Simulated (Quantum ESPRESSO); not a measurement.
# Bands by layer and vacuum level of bilayer TlF, part 4 of 10

Aim: the bands that angle-resolved photoemission would see on bilayer TlF, and the vacuum level.

Quantum ESPRESSO 7.5; DFT, PBE, plane waves, ultrasoft GBRV pseudopotentials, scalar-relativistic (the session's first sound run).

So far, gap on the k-mesh (eV): step 2 (the crystal that the slab is cut from) 2.05.

## 6. Projected DOS and spectra

projwfc.x splits the states by atom and shell, which the spectra need, since each shell has its own cross section.

Input file projwfc.in:

```
&projwfc
  prefix = 'pes'
  outdir = './tmp'
  filpdos = 'pes'
  ngauss = 0
  degauss = 0.00882
  DeltaE = 0.05
  Emin = -30.03
  Emax = 11.97
/
```

Run with:

```
> OMP_NUM_THREADS=1 mpirun -n 4 projwfc.x -in projwfc.in > projwfc.out
```

Log:

```text
[banner, memory and clock lines left out]
Program PROJWFC v.7.5 starts

          URL

     ./tmp/pes.save/

     IMPORTANT: XC functional enforced from input :
     Exchange-correlation= PBE
                           (   1   4   3   4   0   0   0)
     Any further DFT definition will be discarded
     Please, verify this is what you really want

     Check: negative core charge=   -0.000005

     negative rho (up, down):  1.064E-01 0.000E+00

     Gaussian broadening (read from input): ngauss,degauss=   0    0.008820

     Calling projwave ....
     one sub-group per band group will be used

     linear algebra parallelized on   4 procs

  Problem Sizes
  natomwfc =           26
  nx       =           13
  nbnd     =           28
  nkstot   =           15
  npwx     =         1932
  nkb      =           52

     Atomic states used for projection
     (read from pseudopotential files):

     state #   1: atom   1 (Tl ), wfc  1 (l=2 m= 1)
     state #   2: atom   1 (Tl ), wfc  1 (l=2 m= 2)
     state #   3: atom   1 (Tl ), wfc  1 (l=2 m= 3)
     state #   4: atom   1 (Tl ), wfc  1 (l=2 m= 4)
     state #   5: atom   1 (Tl ), wfc  1 (l=2 m= 5)
     state #   6: atom   1 (Tl ), wfc  2 (l=0 m= 1)
     state #   7: atom   1 (Tl ), wfc  3 (l=1 m= 1)
     state #   8: atom   1 (Tl ), wfc  3 (l=1 m= 2)
     state #   9: atom   1 (Tl ), wfc  3 (l=1 m= 3)
     state #  10: atom   2 (F  ), wfc  1 (l=0 m= 1)
     state #  11: atom   2 (F  ), wfc  2 (l=1 m= 1)
     state #  12: atom   2 (F  ), wfc  2 (l=1 m= 2)
     state #  13: atom   2 (F  ), wfc  2 (l=1 m= 3)
     state #  14: atom   3 (Tl ), wfc  1 (l=2 m= 1)
     state #  15: atom   3 (Tl ), wfc  1 (l=2 m= 2)
     state #  16: atom   3 (Tl ), wfc  1 (l=2 m= 3)
     state #  17: atom   3 (Tl ), wfc  1 (l=2 m= 4)
     state #  18: atom   3 (Tl ), wfc  1 (l=2 m= 5)
     state #  19: atom   3 (Tl ), wfc  2 (l=0 m= 1)
     state #  20: atom   3 (Tl ), wfc  3 (l=1 m= 1)
     state #  21: atom   3 (Tl ), wfc  3 (l=1 m= 2)
     state #  22: atom   3 (Tl ), wfc  3 (l=1 m= 3)
     state #  23: atom   4 (F  ), wfc  1 (l=0 m= 1)
     state #  24: atom   4 (F  ), wfc  2 (l=1 m= 1)
     state #  25: atom   4 (F  ), wfc  2 (l=1 m= 2)
     state #  26: atom   4 (F  ), wfc  2 (l=1 m= 3)

 k =   0.0000000000  0.0000000000  0.0000000000
==== e(   1) =   -22.59128 eV ====
     psi = 0.452*[#  10]+0.452*[#  23]+0.029*[#   7]+0.029*[#  20]+0.019*[#   6]
          +0.019*[#  19]
    |psi|^2 = 1.000
==== e(   2) =   -22.41152 eV ====
     psi = 0.490*[#  10]+0.490*[#  23]+0.004*[#   1]+0.004*[#  14]+0.003*[#   6]
          +0.003*[#  19]+0.003*[#   7]+0.003*[#  20]
    |psi|^2 = 0.999
==== e(   3) =   -11.03308 eV ====
     psi = 0.500*[#   4]+0.500*[#  17]
    |psi|^2 = 1.000
==== e(   4) =   -11.00790 eV ====
     psi = 0.500*[#   4]+0.500*[#  17]
    |psi|^2 = 1.000
==== e(   5) =   -10.96387 eV ====
     psi = 0.490*[#   1]+0.490*[#  14]+0.010*[#  11]+0.010*[#  24]
    |psi|^2 = 1.000
==== e(   6) =   -10.84169 eV ====
     psi = 0.249*[#   2]+0.249*[#   3]+0.249*[#  15]+0.249*[#  16]+0.001*[#  12]
          +0.001*[#  13]+0.001*[#  25]+0.001*[#  26]
    |psi|^2 = 1.000
==== e(   7) =   -10.84169 eV ====
     psi = 0.249*[#   2]+0.249*[#   3]+0.249*[#  15]+0.249*[#  16]+0.001*[#  12]
          +0.001*[#  13]+0.001*[#  25]+0.001*[#  26]
    |psi|^2 = 1.000
==== e(   8) =   -10.77918 eV ====
     psi = 0.495*[#   1]+0.495*[#  14]+0.004*[#  10]+0.004*[#  23]
    |psi|^2 = 1.000
==== e(   9) =   -10.75959 eV ====
     psi = 0.250*[#   2]+0.250*[#   3]+0.250*[#  15]+0.250*[#  16]
    |psi|^2 = 1.000
==== e(  10) =   -10.75959 eV ====
     psi = 0.250*[#   2]+0.250*[#   3]+0.250*[#  15]+0.250*[#  16]
    |psi|^2 = 1.000
==== e(  11) =   -10.75602 eV ====
     psi = 0.500*[#   5]+0.500*[#  18]
    |psi|^2 = 1.000
==== e(  12) =   -10.73988 eV ====
     psi = 0.500*[#   5]+0.500*[#  18]
    |psi|^2 = 1.000
==== e(  13) =    -6.33009 eV ====
     psi = 0.320*[#   6]+0.320*[#  19]+0.152*[#  11]+0.152*[#  24]+0.024*[#   7]
          +0.024*[#  20]+0.003*[#  10]+0.003*[#  23]
    |psi|^2 = 0.999
==== e(  14) =    -5.65882 eV ====
     psi = 0.452*[#   6]+0.452*[#  19]+0.024*[#  10]+0.024*[#  23]+0.018*[#  11]
          +0.018*[#  24]+0.005*[#   7]+0.005*[#  20]
    |psi|^2 = 0.998
==== e(  15) =    -4.37949 eV ====
     psi = 0.404*[#  11]+0.404*[#  24]+0.056*[#   7]+0.056*[#  20]+0.026*[#   6]
          +0.026*[#  19]+0.010*[#   1]+0.010*[#  14]
    |psi|^2 = 0.993
==== e(  16) =    -4.26084 eV ====
     psi = 0.232*[#  12]+0.232*[#  13]+0.232*[#  25]+0.232*[#  26]+0.016*[#   8]
          +0.016*[#   9]+0.016*[#  21]+0.016*[#  22]+0.001*[#   2]+0.001*[#   3]
          +0.001*[#  15]+0.001*[#  16]
    |psi|^2 = 0.997
[...]
psi = 0.232*[#  12]+0.232*[#  13]+0.232*[#  25]+0.232*[#  26]+0.016*[#   8]
          +0.016*[#   9]+0.016*[#  21]+0.016*[#  22]+0.001*[#   2]+0.001*[#   3]
          +0.001*[#  15]+0.001*[#  16]
[...]
psi = 0.243*[#  12]+0.243*[#  13]+0.243*[#  25]+0.243*[#  26]+0.006*[#   8]
          +0.006*[#   9]+0.006*[#  21]+0.006*[#  22]
[...]
psi = 0.243*[#  12]+0.243*[#  13]+0.243*[#  25]+0.243*[#  26]+0.006*[#   8]
          +0.006*[#   9]+0.006*[#  21]+0.006*[#  22]
[...]
psi = 0.334*[#  11]+0.334*[#  24]+0.111*[#   6]+0.111*[#  19]+0.050*[#   7]
          +0.050*[#  20]+0.002*[#  10]+0.002*[#  23]
[...]
psi = 0.356*[#   7]+0.356*[#  20]+0.053*[#  11]+0.053*[#  24]+0.018*[#  10]
          +0.018*[#  23]+0.003*[#   6]+0.003*[#  19]
[...]
psi = 0.368*[#   7]+0.368*[#  20]+0.055*[#   6]+0.055*[#  19]+0.009*[#  11]
          +0.009*[#  24]
[...]
psi = 0.026*[#   7]+0.026*[#  20]+0.006*[#  11]+0.006*[#  24]+0.002*[#  10]
          +0.002*[#  23]
[...]
psi = 0.045*[#   7]+0.045*[#  20]+0.008*[#   6]+0.008*[#  19]+0.002*[#  11]
          +0.002*[#  24]
[...]
+0.001*[#  23]
[...]
+0.015*[#  13]+0.015*[#  25]+0.015*[#  26]
[...]
+0.015*[#  13]+0.015*[#  25]+0.015*[#  26]
[...]
+0.006*[#  13]+0.006*[#  25]+0.006*[#  26]
[...]
k =   0.0000000000  0.1250000000  0.0000000000
[...]
+0.014*[#  19]+0.006*[#   8]+0.006*[#   9]+0.006*[#  21]+0.006*[#  22]

[...]
+0.003*[#   9]+0.003*[#  21]+0.003*[#  22]+0.003*[#   7]+0.003*[#  20]
          +0.002*[#   6]+0.002*[#  19]
[...]
+0.001*[#   3]+0.001*[#  15]+0.001*[#  16]
[...]
+0.001*[#  12]+0.001*[#  13]+0.001*[#  25]+0.001*[#  26]
[...]
k =   0.0000000000 -0.5000000000  0.0000000000
[...]
+0.001*[#   1]+0.001*[#  14]
[...]
+0.001*[#   1]+0.001*[#  14]
[...]
+0.002*[#  12]+0.002*[#  13]+0.002*[#  25]+0.002*[#  26]
[...]
+0.002*[#  12]+0.002*[#  13]+0.002*[#  25]+0.002*[#  26]
[...]
psi = 0.003*[#   7]+0.003*[#  20]
[...]
psi = 0.003*[#   7]+0.003*[#  20]
[...]
psi = 0.008*[#   7]+0.008*[#  20]+0.001*[#  11]+0.001*[#  24]
[...]
psi = 0.008*[#   7]+0.008*[#  20]+0.001*[#  11]+0.001*[#  24]
[...]
k =   0.1250000000  0.1250000000  0.0000000000
[...]
+0.001*[#   6]+0.001*[#  19]
[...]
psi = 0.499*[#   4]+0.499*[#  17]
[...]
+0.002*[#  25]+0.002*[#  26]
[...]
+0.001*[#  11]+0.001*[#  24]
[...]
psi = 0.250*[#   2]+0.250*[#   3]+0.250*[#  15]+0.250*[#  16]
[...]
+0.001*[#   8]+0.001*[#   9]+0.001*[#  21]+0.001*[#  22]
[...]
k =   0.1250000000  0.2500000000  0.0000000000
[...]
+0.002*[#  12]+0.002*[#  13]+0.002*[#  25]+0.002*[#  26]
[...]
k =   0.1250000000  0.3750000000  0.0000000000
[...]
k =   0.1250000000 -0.5000000000  0.0000000000
[...]
psi = 0.011*[#   8]+0.011*[#   9]+0.011*[#  21]+0.011*[#  22]
[...]
psi = 0.011*[#   8]+0.011*[#   9]+0.011*[#  21]+0.011*[#  22]
[...]
k =   0.2500000000  0.2500000000  0.0000000000
[...]
k =   0.2500000000  0.3750000000  0.0000000000
[...]
psi = 0.019*[#   7]+0.019*[#  20]+0.002*[#  11]+0.002*[#  24]
[...]
k =   0.2500000000 -0.5000000000  0.0000000000
[...]
k =   0.3750000000  0.3750000000  0.0000000000
[...]
+0.007*[#  12]+0.007*[#  13]+0.007*[#  25]+0.007*[#  26]
[...]
+0.006*[#  25]+0.006*[#  26]+0.002*[#   6]+0.002*[#  19]
[...]
psi = 0.012*[#   7]+0.012*[#  20]+0.001*[#  11]+0.001*[#  24]
[...]
k =   0.3750000000 -0.5000000000  0.0000000000
[...]
+0.002*[#   6]+0.002*[#  19]+0.001*[#   1]+0.001*[#  14]
[...]
+0.002*[#   6]+0.002*[#  19]+0.001*[#   1]+0.001*[#  14]
[...]
+0.003*[#  10]+0.003*[#  23]
[...]
+0.003*[#  10]+0.003*[#  23]
[...]
+0.015*[#  18]
[...]
+0.015*[#  18]
[...]
+0.001*[#   8]+0.001*[#   9]+0.001*[#  21]+0.001*[#  22]
[...]
+0.001*[#   8]+0.001*[#   9]+0.001*[#  21]+0.001*[#  22]
[...]
+0.007*[#  10]+0.007*[#  23]
[...]
+0.007*[#  10]+0.007*[#  23]
[...]
+0.012*[#   6]+0.012*[#  19]+0.003*[#  11]+0.003*[#  24]
[...]
+0.012*[#   6]+0.012*[#  19]+0.003*[#  11]+0.003*[#  24]
[...]
+0.002*[#  19]
[...]
+0.021*[#  22]+0.018*[#  11]+0.018*[#  24]+0.006*[#  12]+0.006*[#  13]
          +0.006*[#  25]+0.006*[#  26]+0.005*[#  10]+0.005*[#  23]+0.002*[#   6]
          +0.002*[#  19]
[...]
psi = 0.001*[#   7]+0.001*[#  20]
[...]
psi = 0.001*[#   7]+0.001*[#  20]
[...]
k =  -0.5000000000 -0.5000000000  0.0000000000
[...]
+0.003*[#  18]+0.002*[#   6]+0.002*[#  19]+0.001*[#   1]+0.001*[#  14]

[...]
+0.003*[#  18]+0.002*[#   6]+0.002*[#  19]+0.001*[#   1]+0.001*[#  14]

[...]
+0.005*[#  24]
[...]
+0.005*[#  24]
[...]
psi = 0.250*[#   2]+0.250*[#   3]+0.250*[#  15]+0.250*[#  16]
[...]
psi = 0.250*[#   2]+0.250*[#   3]+0.250*[#  15]+0.250*[#  16]
[...]
psi = 0.500*[#   4]+0.500*[#  17]
[...]
psi = 0.500*[#   4]+0.500*[#  17]
[...]
+0.052*[#   9]+0.052*[#  21]+0.052*[#  22]+0.002*[#   2]+0.002*[#   3]
          +0.002*[#  15]+0.002*[#  16]
[...]
+0.052*[#   9]+0.052*[#  21]+0.052*[#  22]+0.002*[#   2]+0.002*[#   3]
          +0.002*[#  15]+0.002*[#  16]
[...]
+0.005*[#  20]+0.005*[#   1]+0.005*[#  14]+0.001*[#  10]+0.001*[#  23]
          +0.001*[#   5]+0.001*[#  18]
[...]
+0.005*[#  20]+0.005*[#   1]+0.005*[#  14]+0.001*[#  10]+0.001*[#  23]
          +0.001*[#   5]+0.001*[#  18]
[...]
+0.027*[#   9]+0.027*[#  21]+0.027*[#  22]
[...]
+0.027*[#   9]+0.027*[#  21]+0.027*[#  22]
[...]
psi = 0.293*[#   6]+0.293*[#  19]+0.185*[#  11]+0.185*[#  24]+0.018*[#   7]
          +0.018*[#  20]
[...]
psi = 0.293*[#   6]+0.293*[#  19]+0.185*[#  11]+0.185*[#  24]+0.018*[#   7]
          +0.018*[#  20]
[...]
==== e(  21) =     3.18218 eV ====
     psi = 0.220*[#   8]+0.220*[#   9]+0.220*[#  21]+0.220*[#  22]+0.026*[#  12]
          +0.026*[#  13]+0.026*[#  25]+0.026*[#  26]
    |psi|^2 = 0.986
==== e(  22) =     3.18218 eV ====
     psi = 0.220*[#   8]+0.220*[#   9]+0.220*[#  21]+0.220*[#  22]+0.026*[#  12]
          +0.026*[#  13]+0.026*[#  25]+0.026*[#  26]
    |psi|^2 = 0.986
==== e(  23) =     3.22488 eV ====
     psi = 0.192*[#   8]+0.192*[#   9]+0.192*[#  21]+0.192*[#  22]+0.049*[#  12]
          +0.049*[#  13]+0.049*[#  25]+0.049*[#  26]
    |psi|^2 = 0.964
==== e(  24) =     3.22488 eV ====
     psi = 0.192*[#   8]+0.192*[#   9]+0.192*[#  21]+0.192*[#  22]+0.049*[#  12]
          +0.049*[#  13]+0.049*[#  25]+0.049*[#  26]
    |psi|^2 = 0.964
==== e(  25) =     4.92075 eV ====
     psi = 0.448*[#   7]+0.448*[#  20]+0.017*[#  11]+0.017*[#  24]+0.007*[#  10]
          +0.007*[#  23]+0.003*[#   6]+0.003*[#  19]
    |psi|^2 = 0.952
==== e(  26) =     4.92075 eV ====
     psi = 0.448*[#   7]+0.448*[#  20]+0.017*[#  11]+0.017*[#  24]+0.007*[#  10]
          +0.007*[#  23]+0.003*[#   6]+0.003*[#  19]
    |psi|^2 = 0.952
==== e(  27) =     7.35655 eV ====
     psi = 0.001*[#  11]+0.001*[#  24]
    |psi|^2 = 0.003
==== e(  28) =     7.35661 eV ====
     psi = 0.001*[#  11]+0.001*[#  24]
    |psi|^2 = 0.003

Lowdin Charges:

     Atom #   1: total charge =  12.4717, s =  1.7933,
     Atom #   1: total charge =  12.4717, p =  0.6837, pz=  0.2385, px=  0.2226, py=  0.2226,
     Atom #   1: total charge =  12.4717, d =  9.9947, dz2=  1.9983, dxz=  1.9994, dyz=  1.9994, dx2-y2=  1.9985, dxy=  1.9991,
     Atom #   2: total charge =   7.4989, s =  1.9075,
     Atom #   2: total charge =   7.4989, p =  5.5914, pz=  1.8581, px=  1.8667, py=  1.8667,
     Atom #   2: total charge =   7.4989, d =  0.0000, dz2=  0.0000, dxz=  0.0000, dyz=  0.0000, dx2-y2=  0.0000, dxy=  0.0000,
     Atom #   3: total charge =  12.4717, s =  1.7933,
     Atom #   3: total charge =  12.4717, p =  0.6837, pz=  0.2385, px=  0.2226, py=  0.2226,
     Atom #   3: total charge =  12.4717, d =  9.9947, dz2=  1.9983, dxz=  1.9994, dyz=  1.9994, dx2-y2=  1.9985, dxy=  1.9991,
     Atom #   4: total charge =   7.4989, s =  1.9075,
     Atom #   4: total charge =   7.4989, p =  5.5914, pz=  1.8581, px=  1.8667, py=  1.8667,
     Atom #   4: total charge =   7.4989, d =  0.0000, dz2=  0.0000, dxz=  0.0000, dyz=  0.0000, dx2-y2=  0.0000, dxy=  0.0000,
     Spilling Parameter:   0.0015
```

Elapsed: 1.3 s, on 4 MPI ranks of Intel Xeon 6975P-C (Granite Rapids), shared host; 4.4 s of CPU time.

This step gave:

```
zero of energy                                 : valence-band maximum
gap from the DOS mesh                          : 3.631 eV
share of occupied states in no projected shell : 0.0018 of the occupied states in the window
```

The DOS has structure finer than the step of the table below, so its rows give means over 2 eV, whole bins alone (the curve runs from -20.7 to 7.35 eV). Peaks (eV: height): total -20.2: 14.5, -8.6: 68.2, -1.5: 10.7; Tl 5d -8.6: 67.7; F 2p -4.1: 2.5, -1.5: 10.3, -0.3: 3.11; Tl 6s -4.1: 3.34, -3.7: 2.64, -0.1: 2.24; Tl 6p 4.4: 3.25, 5.0: 3.41, 6.2: 4.87, 7.2: 3.24.

Table of DOS by E, zero at the valence-band maximum; means over each step; values in states/eV/cell:

| E (eV) | total | Tl 5d | F 2p | Tl 6s | Tl 6p | F 2s |
| --- | --- | --- | --- | --- | --- | --- |
| -12 | 0 | 0 | 0 | 0 | 0 | 0 |
| -10 | 0.0472 | 0.0468 | 3.3e-4 | 4.6e-5 | 3.9e-5 | 0 |
| -8 | 9.95 | 9.88 | 0.0514 | 0.00356 | 0.00577 | 0.00892 |
| -6 | 0 | 0 | 0 | 0 | 0 | 0 |
| -4 | 1.97 | 0.0123 | 0.803 | 0.999 | 0.127 | 0.0230 |
| -2 | 4.18 | 0.0406 | 3.77 | 0.0699 | 0.279 | 0.00326 |
| 0 | 1.85 | 0.00335 | 0.962 | 0.710 | 0.161 | 0.00474 |
| 2 | 0 | 0 | 0 | 0 | 0 | 0 |
| 4 | 1.60 | 0.00155 | 0.0953 | 0.0683 | 1.28 | 0.0589 |
| 6 | 3.17 | 0.00226 | 0.184 | 0.101 | 2.02 | 0.0214 |

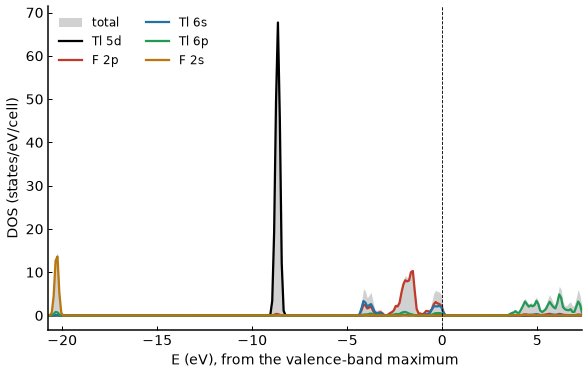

DOS against E.

This run's widths, added to any smearing of the DOS itself: Gaussian 0.1 eV, Lorentzian 0.05 eV plus 0.03 an eV of depth. The intensity by binding energy, zero at the valence-band maximum; values in % of the maximum within 13 eV:

| binding energy (eV) | 21.2 eV | 40.8 eV | 900 eV | 1486.7 eV | 8047.8 eV |
| --- | --- | --- | --- | --- | --- |
| 0 | 20.7 | 1.84 | 1.24 | 0.892 | 2.00 |
| 2 | 78.4 | 7.68 | 2.82 | 1.40 | 0.965 |
| 4 | 23.1 | 2.20 | 1.94 | 1.52 | 3.36 |
| 6 | 0.228 | 0.490 | 0.487 | 0.481 | 0.490 |
| 8 | - | 8.10 | 8.10 | 8.10 | 8.10 |
| 10 | - | 1.88 | 1.88 | 1.88 | 1.88 |
| 12 | - | 0.300 | 0.312 | 0.306 | 0.303 |
| 14 | - | 0.119 | 0.141 | 0.131 | 0.125 |
| 16 | - | 0.0665 | 0.113 | 0.0934 | 0.0789 |
| 18 | - | 0.0527 | 0.216 | 0.148 | 0.0967 |
| 20 | - | 0.424 | 5.08 | 3.16 | 1.69 |

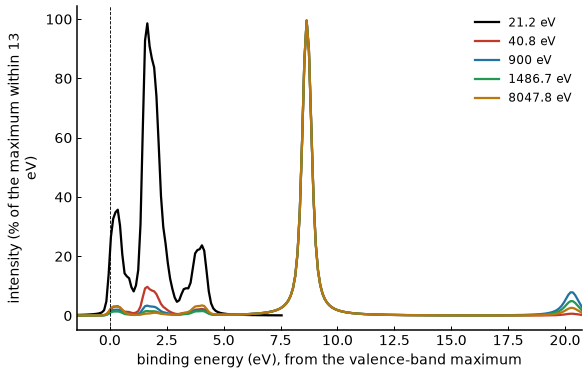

Intensity, plotted against binding energy.

Maxima picked by a test of local sharpness, so broad peaks and shoulders can be missing; peaks within 0.45 eV of a curve's cut are left out. Valence peaks, by row:

| photon energy (eV) | binding energy (eV) | height (% of the maximum within 13 eV) | main shell | its share (%) |
| --- | --- | --- | --- | --- |
| 21.2 | 4.071 | 23.9 | F 2p | 85.71 |
| 21.2 | 3.821 | 22.17 | F 2p | 84.16 |
| 21.2 | 1.621 | 100 | F 2p | 98.96 |
| 21.2 | 0.3211 | 36.1 | F 2p | 88.75 |
| 40.8 | 8.671 | 100 | Tl 5d | 99.82 |
| 40.8 | 1.621 | 9.869 | F 2p | 96.17 |
| 900 | 20.27 | 7.988 | F 2s | 98.46 |
| 900 | 8.671 | 100 | Tl 5d | 99.87 |
| 1487 | 20.27 | 4.964 | F 2s | 97.5 |
| 1487 | 8.671 | 100 | Tl 5d | 99.93 |
| 8048 | 8.671 | 100 | Tl 5d | 99.95 |

The intensity has structure finer than the step of the table below, so its rows give means over 2 eV, whole bins alone (the curve runs from -20.7 to 1.45 eV). Peaks (eV: height): F K -1.7: 99.7, -0.2: 32.3; F K, E along x -1.6: 102; F K, E along y -1.6: 102; F K, E along z -4.0: 25.0, -1.8: 104, -0.3: 39.2.

Shapes are the site's partial DOS without matrix elements, which overweights lines from ligand s bands. The intensity by emission energy less the core level's binding energy, zero at the valence-band maximum; means over each step; values in % of the unpolarised maximum:

| emission energy less the core level's binding energy (eV) | F K | F K, E along x | F K, E along y | F K, E along z |
| --- | --- | --- | --- | --- |
| -18 | 0.0292 | 0.0288 | 0.0288 | 0.0300 |
| -16 | 0.0386 | 0.0381 | 0.0381 | 0.0396 |
| -14 | 0.0542 | 0.0534 | 0.0534 | 0.0559 |
| -12 | 0.0847 | 0.0827 | 0.0827 | 0.0887 |
| -10 | 0.280 | 0.262 | 0.262 | 0.317 |
| -8 | 0.773 | 0.698 | 0.698 | 0.924 |
| -6 | 0.737 | 0.701 | 0.701 | 0.809 |
| -4 | 12.2 | 11.5 | 11.5 | 13.5 |
| -2 | 52.0 | 53.2 | 53.2 | 49.8 |
| 0 | 15.5 | 15.3 | 15.3 | 15.8 |

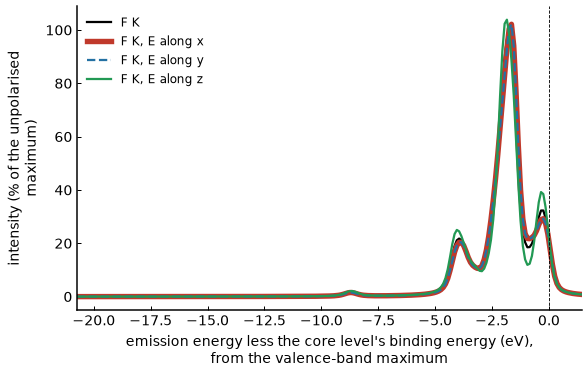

Intensity against emission energy less the core level's binding energy.

The broadened DOS, unweighted empty DOS has structure finer than the step of the table below, so its rows give means over 0.5 eV, whole bins alone (the curve runs from -0.946 to 6.75 eV). Peaks (eV: height): 4.75: 3.07, 6.15: 4.28.

Table of broadened DOS, unweighted empty DOS by E, zero at the valence-band maximum; means over each step:

| E (eV) | broadened DOS, unweighted empty DOS (states/eV/cell) |
| --- | --- |
| 2.5 | 2.1e-5 |
| 3.0 | 0.0155 |
| 3.5 | 0.363 |
| 4.0 | 1.47 |
| 4.5 | 2.90 |
| 5.0 | 2.77 |
| 5.5 | 2.94 |
| 6.0 | 3.97 |
| 6.5 | 3.35 |

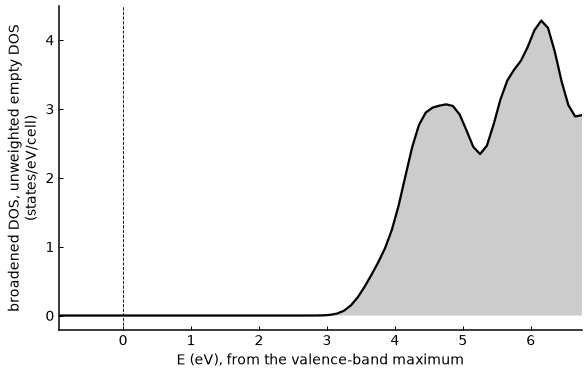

Broadened DOS, unweighted empty DOS, plotted against E.

Recipe: projected DOS times atomic cross section and asymmetry factor (unpolarised light, 54.7° from the beam), occupied states only, a Lorentzian width of 0.05 eV growing by 0.03 eV per eV of binding energy, and a resolution of 0.1 eV. Each atom is damped by exp[−depth/(λ cos θ)], θ = 30° from the normal, λ from the universal curve. Curves are cut 10 eV under the photon energy, above any shell that the free atom's threshold puts out of reach, or at the lower edge of the window: 7.6 eV at 21.2 eV, 20.8 eV at 40.8 eV, 20.8 eV at 900 eV, 20.8 eV at 1486.7 eV and 20.8 eV at 8047.8 eV. Matrix elements of the solid and inelastic losses aren't modelled, nor non-dipole terms, which matter above 3 keV.

(Continued in part 5 of 10.)

[Logs are printed without paths, hosts, clocks, repeated set-up lines and the standing remarks that a program may print on its own settings, such as how far it seeks lower states.]

[Hosts, paths, dates, database ids (printed as entryN), source tags and the programs' standing remarks are cut or masked in the printed files.]

[Maps of the electrostatic potential energy from the unnamed code leave out the sawtooth potential of an applied field or a dipole correction, so their vacuum need not be flat; work functions include it.]
